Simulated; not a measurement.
## Mo_Al (+1) in a 54-atom cell of AlN (F-43m)

Aim: the structure, spin and electronic states of Mo_Al in AlN (F-43m) with charge +1. The model is a cell of 54 host atoms with 1 Al taken out and 1 Mo put in.

Main program and level: unnamed code; plane-wave PAW DFT, r2SCAN; relaxation and single points of a defect supercell at fixed charge in a uniform background.

## Step 1: Starting point

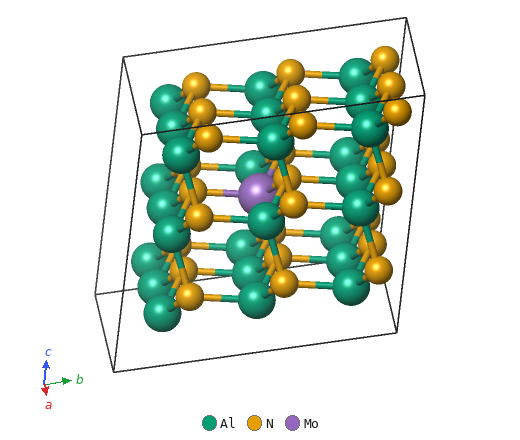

Start, viewed slightly off an axis; aluminium teal, nitrogen orange, molybdenum purple.

The cell holds 54 atoms: 26 Al, 27 N and 1 Mo. Cell: a = 9.269 Å, b = 9.269 Å, c = 9.269 Å, α = 60.0°, β = 60.0°, γ = 60.0°. It derives from AlN (space group F-43m). Nearest the centre at fractional (0.333, 0.667, 0.667): Mo35 at 0.00 Å, N34 at 1.89 Å, N30 at 1.89 Å, N18 at 1.89 Å, N36 at 1.89 Å, Al23 at 3.09 Å, Al31 at 3.09 Å, Al5 at 3.09 Å. The cell carries charge +1.

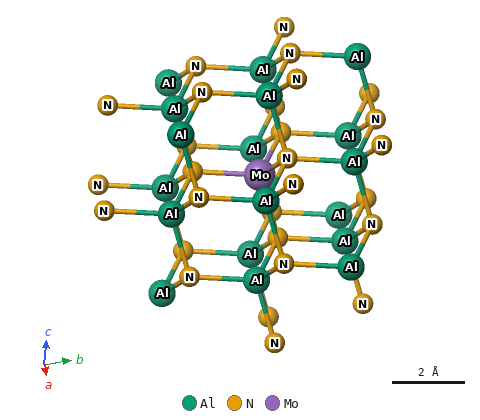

The atoms within 5 Å of the centre.

Coordinates:

```xyz
54
Lattice="0.0000 6.5542 6.5542 6.5542 0.0000 6.5542 6.5542 6.5542 0.0000" Properties=species:S:1:pos:R:3 pbc="T T T"
Al    0.0000    0.0000    0.0000
N     1.0924    1.0924    1.0924
Al    2.1847    2.1847    0.0000
N     3.2771    3.2771    1.0924
Al    4.3695    4.3695    0.0000
N     5.4618    5.4618    1.0924
Al    2.1847    0.0000    2.1847
N     3.2771    1.0924    3.2771
Al    4.3695    2.1847    2.1847
N     5.4618    3.2771    3.2771
Al    6.5542    4.3695    2.1847
N     7.6466    5.4618    3.2771
Al    4.3695    0.0000    4.3695
N     5.4618    1.0924    5.4618
Al    6.5542    2.1847    4.3695
N     7.6466    3.2771    5.4618
Al    8.7389    4.3695    4.3695
N     9.8313    5.4618    5.4618
Al    0.0000    2.1847    2.1847
N     1.0924    3.2771    3.2771
Al    2.1847    4.3695    2.1847
N     3.2771    5.4618    3.2771
Al    4.3695    6.5542    2.1847
N     5.4618    7.6466    3.2771
Al    2.1847    2.1847    4.3695
N     3.2771    3.2771    5.4618
Al    4.3695    4.3695    4.3695
N     5.4618    5.4618    5.4618
Al    6.5542    6.5542    4.3695
N     7.6466    7.6466    5.4618
Al    4.3695    2.1847    6.5542
N     5.4618    3.2771    7.6466
Al    6.5542    4.3695    6.5542
N     7.6466    5.4618    7.6466
Mo    8.7389    6.5542    6.5542
N     9.8313    7.6466    7.6466
Al    0.0000    4.3695    4.3695
N     1.0924    5.4618    5.4618
Al    2.1847    6.5542    4.3695
N     3.2771    7.6466    5.4618
Al    4.3695    8.7389    4.3695
N     5.4618    9.8313    5.4618
Al    2.1847    4.3695    6.5542
N     3.2771    5.4618    7.6466
Al    4.3695    6.5542    6.5542
N     5.4618    7.6466    7.6466
Al    6.5542    8.7389    6.5542
N     7.6466    9.8313    7.6466
Al    4.3695    4.3695    8.7389
N     5.4618    5.4618    9.8313
Al    6.5542    6.5542    8.7389
N     7.6466    7.6466    9.8313
Al    8.7389    8.7389    8.7389
N     9.8313    9.8313    9.8313
```

Screening for the image-charge correction: ε∞ = 4.64, ε0 = 8.51, computed on the host (DFPT, PBEsol, on the r2SCAN cell), and a cell off the functional's own equilibrium shifts the ionic part.

The cell's shortest repeat is 9.3 Å.

## Step 2: Relaxing the atoms, r2SCAN

Random displacements of about 0.05 Å break the site symmetry at the start, so that the relaxation can reach a distorted minimum if there is one. Forces are taken at one point at (¼, ¼, ¼). The cell holds 1 electron fewer than the neutral one, with a uniform background that keeps it neutral on the whole.

qp1.relax/input.yaml reads:

```yaml
crystal:
  lattice:
    - [0.0, 6.55418986, 6.55418986]
    - [6.55418986, 0.0, 6.55418986]
    - [6.55418986, 6.55418986, 0.0]
  atoms:
    - { symbol: Al, position: [0.0, 0.0, 0.0] }
    - { symbol: "N", position: [0.08333333, 0.08333333, 0.08333333] }
    - { symbol: Al, position: [0.0, 0.0, 0.33333333] }
    - { symbol: "N", position: [0.08333333, 0.08333333, 0.41666667] }
    - { symbol: Al, position: [0.0, 0.0, 0.66666667] }
    - { symbol: "N", position: [0.08333333, 0.08333333, 0.75] }
    - { symbol: Al, position: [0.0, 0.33333333, 0.0] }
    - { symbol: "N", position: [0.08333333, 0.41666667, 0.08333333] }
    - { symbol: Al, position: [0.0, 0.33333333, 0.33333333] }
    - { symbol: "N", position: [0.08333333, 0.41666667, 0.41666667] }
    - { symbol: Al, position: [0.0, 0.33333333, 0.66666667] }
    - { symbol: "N", position: [0.08333333, 0.41666667, 0.75] }
    - { symbol: Al, position: [0.0, 0.66666667, 0.0] }
    - { symbol: "N", position: [0.08333333, 0.75, 0.08333333] }
    - { symbol: Al, position: [0.0, 0.66666667, 0.33333333] }
    - { symbol: "N", position: [0.08333333, 0.75, 0.41666667] }
    - { symbol: Al, position: [0.0, 0.66666667, 0.66666667] }
    - { symbol: "N", position: [0.08333333, 0.75, 0.75] }
    - { symbol: Al, position: [0.33333333, 0.0, 0.0] }
    - { symbol: "N", position: [0.41666667, 0.08333333, 0.08333333] }
    - { symbol: Al, position: [0.33333333, 0.0, 0.33333333] }
    - { symbol: "N", position: [0.41666667, 0.08333333, 0.41666667] }
    - { symbol: Al, position: [0.33333333, 0.0, 0.66666667] }
    - { symbol: "N", position: [0.41666667, 0.08333333, 0.75] }
    - { symbol: Al, position: [0.33333333, 0.33333333, 0.0] }
    - { symbol: "N", position: [0.41666667, 0.41666667, 0.08333333] }
    - { symbol: Al, position: [0.33333333, 0.33333333, 0.33333333] }
    - { symbol: "N", position: [0.41666667, 0.41666667, 0.41666667] }
    - { symbol: Al, position: [0.33333333, 0.33333333, 0.66666667] }
    - { symbol: "N", position: [0.41666667, 0.41666667, 0.75] }
    - { symbol: Al, position: [0.33333333, 0.66666667, 0.0] }
    - { symbol: "N", position: [0.41666667, 0.75, 0.08333333] }
    - { symbol: Al, position: [0.33333333, 0.66666667, 0.33333333] }
    - { symbol: "N", position: [0.41666667, 0.75, 0.41666667] }
    - { symbol: Mo, position: [0.33333333, 0.66666667, 0.66666667] }
    - { symbol: "N", position: [0.41666667, 0.75, 0.75] }
    - { symbol: Al, position: [0.66666667, 0.0, 0.0] }
    - { symbol: "N", position: [0.75, 0.08333333, 0.08333333] }
    - { symbol: Al, position: [0.66666667, 0.0, 0.33333333] }
    - { symbol: "N", position: [0.75, 0.08333333, 0.41666667] }
    - { symbol: Al, position: [0.66666667, 0.0, 0.66666667] }
    - { symbol: "N", position: [0.75, 0.08333333, 0.75] }
    - { symbol: Al, position: [0.66666667, 0.33333333, 0.0] }
    - { symbol: "N", position: [0.75, 0.41666667, 0.08333333] }
    - { symbol: Al, position: [0.66666667, 0.33333333, 0.33333333] }
    - { symbol: "N", position: [0.75, 0.41666667, 0.41666667] }
    - { symbol: Al, position: [0.66666667, 0.33333333, 0.66666667] }
    - { symbol: "N", position: [0.75, 0.41666667, 0.75] }
    - { symbol: Al, position: [0.66666667, 0.66666667, 0.0] }
    - { symbol: "N", position: [0.75, 0.75, 0.08333333] }
    - { symbol: Al, position: [0.66666667, 0.66666667, 0.33333333] }
    - { symbol: "N", position: [0.75, 0.75, 0.41666667] }
    - { symbol: Al, position: [0.66666667, 0.66666667, 0.66666667] }
    - { symbol: "N", position: [0.75, 0.75, 0.75] }
  host:
    repeats: [3, 3, 3]
    atoms:
      - { symbol: Al, position: [0.0, 0.0, 0.0] }
      - { symbol: "N", position: [0.25, 0.25, 0.25] }
total_charge: 1
basis:
  ecutwfc: 500
  xc_grid: 2
hamiltonian:
  xc: r2scan
  pseudopotentials: { kind: paw, paw: { folder: soft_1 } }
kpoints:
  mp_grid: { grid: [1, 1, 1], shift: [0.25, 0.25, 0.25] }
scf:
  occupations: { method: fixed }
  max_iter: 60
output:
  forces: true
  charged_corrections:
    epsilon: 4.64
    static_epsilon: 8.51
    defect_position: [0.333333, 0.666667, 0.666667]
relax:
  f_tol: 0.02
  max_steps: 80
  random_displacement: { amplitude: 0.05, seed: 8517 }
checkpoint:
  write: "../qp1.relax.run"
  compress: false
  write_wavefunctions: true
  write_every: 100000
```

Launch:

```sh
$ dft run input.yaml --threads 4 --pin off --max-ram 7536MiB --backend cpu --events-out ev --progress --plain --runs-dir out
```

Numbers of over 12 decimals in the logs are rounded to 6 here.

What it wrote:

```text
[... repeated set-up lines and file paths are left out, and long positions are rounded to six places ...]
Engine: dft, aarch64-unknown-linux-gnu
Pseudopotentials: kind: paw
Pseudopotential: Al, paw, valence charge 3, recommended cutoff 500 eV (meta_gga), soft_1/Al.paw
Pseudopotential: N, paw, valence charge 5, recommended cutoff 500 eV (meta_gga), soft_1/N.paw
Pseudopotential: Mo, paw, valence charge 14, recommended cutoff 500 eV (meta_gga), soft_1/Mo.paw
Functional definition: r2SCAN
  parameter k0 = 0.174
  parameter k1 = 0.065
  parameter a1 = 4.9479
  exchange = r2scan_x(k0 = k0, k1 = k1, a1 = a1)
  correlation = r2scan_c
Crystal: 54 atoms, lattice volume = 563.102 Å³
Basis set: ecut = 500 eV, 14331 PW (Γ), exchange–correlation on 144×144×144 points (8 copies of the dense FFT grid, shifted against one another)
Bands: 167, of which v1, the nominal top of the filled ones, is band 113 counted from 1 (112 counted from 0)
Symmetry: 1 space group operations
k-points: 1
Non-local potential: Al, projectors of the file, l = 0: 2, l = 1: 2, l = 2: 1
Non-local potential: N, projectors of the file, l = 0: 2, l = 1: 2, l = 2: 1
Non-local potential: Mo, projectors of the file, l = 0: 3, l = 1: 2, l = 2: 2, l = 3: 1
PAW form: soft (Blöchl's): semilocal exchange-correlation on the pseudo side does not see the compensation charge
PAW frozen core: Al, regenerated for the run's functional (the file was generated under x = pbe(κ = 0.804, μ = 0.219515), c = pbe(β = 0.066725))
PAW frozen core: N, regenerated for the run's functional (the file was generated under x = pbe(κ = 0.804, μ = 0.219515), c = pbe(β = 0.066725))
PAW frozen core: Mo, regenerated for the run's functional (the file was generated under x = pbe(κ = 0.804, μ = 0.219515), c = pbe(β = 0.066725))
PAW one-centre angular grid: Al, 302 points (default); XC on 160 Gauss nodes
PAW one-centre angular grid: N, 302 points (default); XC on 160 Gauss nodes
PAW one-centre angular grid: Mo, 590 points (default); XC on 160 Gauss nodes
Initial density: superposition of atomic densities (chi_scale 0.1, normalization cell, long waves kept (reshape's long-wave potential 0.05 eV rms))
Initial wavefunctions: pseudopotential atomic-orbital guess
Functional: x = r2scan, c = r2scan; τ floored in thin density (d = 2e-4 eV/Å³)
SCF iter   1: F=—  HF=-29526.902505 eV  |F-HF|=—  |Δ(HF+E_count)|=         —  Δρ=1.43e-1  dr2=1.41e2  dr2_τ=1.57e1  ethr=3.10e-3  ⟨swp⟩=5.0  Hψ=536  notcnv=0  defer=49
preconditioner: auto → Resta (q_TF=auto, 2.343 Å⁻¹)  ε∞=3.4  [insulator: Δε(μ)=0.064 eV  Ē_g=14.987 eV  n_scr=112 (ndim 8)  ℏωp=23.1 eV  f_vac=0.000  ε∞_Penn≈3.4]
SCF iter   2: F=—  HF=-29492.776589 eV  |F-HF|=—  |Δ(HF+E_count)|=    3.41e1  Δρ=5.51e-2  dr2=1.24e1  dr2_τ=3.95e0  ethr=3.10e-3  ⟨swp⟩=4.0  Hψ=409  notcnv=0  defer=50
SCF iter   3: F=—  HF=-29495.014184 eV  |F-HF|=—  |Δ(HF+E_count)|=    2.24e0  Δρ=3.46e-2  dr2=4.48e0  dr2_τ=6.12e-1  ethr=3.10e-3  ⟨swp⟩=3.0  Hψ=302  notcnv=0  defer=49
SCF iter   4: F=—  HF=-29495.130576 eV  |F-HF|=—  |Δ(HF+E_count)|=   1.16e-1  Δρ=2.41e-2  dr2=1.87e0  dr2_τ=2.96e-1  ethr=1.98e-3  ⟨swp⟩=2.0  Hψ=291  notcnv=0  defer=50
SCF iter   5: F=—  HF=-29495.220423 eV  |F-HF|=—  |Δ(HF+E_count)|=   8.98e-2  Δρ=1.84e-2  dr2=9.65e-1  dr2_τ=1.35e-1  ethr=8.28e-4  ⟨swp⟩=2.0  Hψ=235  notcnv=0  defer=52
SCF iter   6: F=—  HF=-29495.139386 eV  |F-HF|=—  |Δ(HF+E_count)|=   8.10e-2  Δρ=1.50e-2  dr2=6.17e-1  dr2_τ=3.87e-2  ethr=4.27e-4  ⟨swp⟩=2.0  Hψ=124  notcnv=0  defer=49
SCF iter   7: F=—  HF=-29495.176158 eV  |F-HF|=—  |Δ(HF+E_count)|=   3.68e-2  Δρ=2.04e-2  dr2=1.15e0  dr2_τ=1.23e-1  ethr=2.73e-4  ⟨swp⟩=2.0  Hψ=289  notcnv=0  defer=52
SCF iter   8: F=—  HF=-29495.205208 eV  |F-HF|=—  |Δ(HF+E_count)|=   2.90e-2  Δρ=2.07e-2  dr2=1.18e0  dr2_τ=5.09e-2  ethr=2.73e-4  ⟨swp⟩=2.0  Hψ=122  notcnv=0  defer=46
SCF iter   9: F=—  HF=-29495.125365 eV  |F-HF|=—  |Δ(HF+E_count)|=   7.98e-2  Δρ=1.80e-2  dr2=9.02e-1  dr2_τ=5.21e-2  ethr=2.73e-4  ⟨swp⟩=2.0  Hψ=123  notcnv=0  defer=47
SCF iter  10: F=—  HF=-29495.139208 eV  |F-HF|=—  |Δ(HF+E_count)|=   1.38e-2  Δρ=1.52e-2  dr2=6.40e-1  dr2_τ=7.31e-2  ethr=2.73e-4  ⟨swp⟩=2.0  Hψ=123  notcnv=0  defer=48
[...]
SCF iter  51: F=—  HF=-29495.100122 eV  |F-HF|=—  |Δ(HF+E_count)|=   3.18e-3  Δρ=6.44e-3  dr2=1.14e-1  dr2_τ=8.95e-3  ethr=8.24e-5  ⟨swp⟩=1.0  Hψ=121  notcnv=0  defer=46
SCF iter  52: F=—  HF=-29495.100248 eV  |F-HF|=—  |Δ(HF+E_count)|=   1.26e-4  Δρ=7.90e-3  dr2=1.74e-1  dr2_τ=1.62e-2  ethr=5.06e-5  ⟨swp⟩=1.0  Hψ=121  notcnv=0  defer=46
SCF iter  53: F=—  HF=-29495.102865 eV  |F-HF|=—  |Δ(HF+E_count)|=   2.62e-3  Δρ=1.62e-2  dr2=7.32e-1  dr2_τ=5.54e-2  ethr=5.06e-5  ⟨swp⟩=1.0  Hψ=121  notcnv=0  defer=46  recentre
SCF iter  54: F=—  HF=-29495.100050 eV  |F-HF|=—  |Δ(HF+E_count)|=   2.82e-3  Δρ=6.87e-3  dr2=1.31e-1  dr2_τ=9.48e-3  ethr=5.06e-5  ⟨swp⟩=1.0  Hψ=121  notcnv=0  defer=46
SCF iter  55: F=—  HF=-29495.100263 eV  |F-HF|=—  |Δ(HF+E_count)|=   2.14e-4  Δρ=8.27e-3  dr2=1.90e-1  dr2_τ=1.61e-2  ethr=5.06e-5  ⟨swp⟩=1.0  Hψ=121  notcnv=0  defer=46
SCF iter  56: F=—  HF=-29495.100173 eV  |F-HF|=—  |Δ(HF+E_count)|=   9.05e-5  Δρ=5.82e-3  dr2=9.49e-2  dr2_τ=8.01e-3  ethr=5.06e-5  ⟨swp⟩=1.0  Hψ=121  notcnv=0  defer=46
SCF iter  57: F=—  HF=-29495.102381 eV  |F-HF|=—  |Δ(HF+E_count)|=   2.21e-3  Δρ=1.52e-2  dr2=6.44e-1  dr2_τ=5.80e-2  ethr=4.20e-5  ⟨swp⟩=1.0  Hψ=121  notcnv=0  defer=46  recentre
SCF iter  58: F=—  HF=-29495.101284 eV  |F-HF|=—  |Δ(HF+E_count)|=   1.10e-3  Δρ=1.35e-2  dr2=5.10e-1  dr2_τ=4.63e-2  ethr=4.20e-5  ⟨swp⟩=1.0  Hψ=292  notcnv=0
SCF iter  59: F=—  HF=-29495.101867 eV  |F-HF|=—  |Δ(HF+E_count)|=   5.84e-4  Δρ=1.37e-2  dr2=5.22e-1  dr2_τ=4.73e-2  ethr=4.20e-5  ⟨swp⟩=1.0  Hψ=292  notcnv=0
SCF iter  60: F=—  HF=-29495.101378 eV  |F-HF|=—  |Δ(HF+E_count)|=   4.90e-4  Δρ=1.27e-2  dr2=4.48e-1  dr2_τ=4.06e-2  ethr=4.20e-5  ⟨swp⟩=1.0  Hψ=292  notcnv=0
Error: did not converge after 60 iterations: dr2 = 4.48e-1 (threshold 1.00e-5), under the density mixer `msr1`, which `scf.mixing.algorithm: auto` chose by the deck's other keys (type `scf.mixing.algorithm: msr1` to keep it); [...]
```

Run time: 37 s. Hardware: 4 threads of Arm Neoverse V1, shared host; peak memory 1.1 GiB.

Reading the cycles: dr2 is the Hartree energy of the density residual (eV), the measure of convergence; HF is the Harris–Foulkes estimate of the energy, which meets the free energy F at convergence.

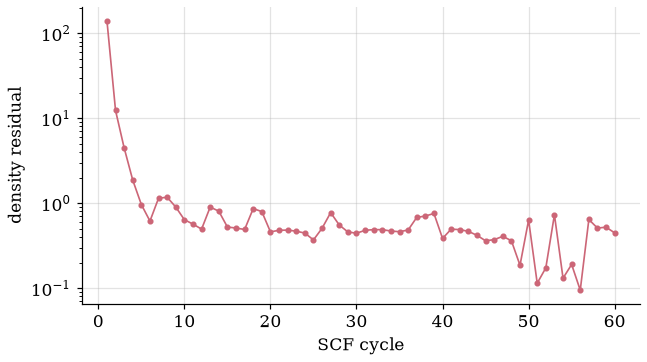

Residual by cycle in this run.

No converged result was reached; the numbers in the log don't describe the system.

After 60 cycles the residual stands at 0.45, against 0.48 at cycle 31 and a least value of 0.095. The cap of 60 cycles in the input ended the loop.

The program's message: “Error: did not converge after 60 iterations: dr2 = 4.48e-1 (threshold 1.00e-5), under the density mixer `msr1`, which `scf.mixing.algorithm: auto` chose by the deck's other keys (type `scf.mixing.algo …”

[end of part 1 of 3]

[Logs are printed without paths, hosts, clocks, repeated set-up lines and the standing remarks that a program may print on its own settings, such as how far it seeks lower states.]

[Hosts, paths, dates, database ids (printed as entryN), source tags and the programs' standing remarks are cut or masked in the printed files.]

[A defect's name tells the site on which it was built; relaxed atoms can leave that site.]

[For some hosts the program warned that the k-mesh of the response run may be too coarse for force constants and the static dielectric constant; such warnings are not shown here.]
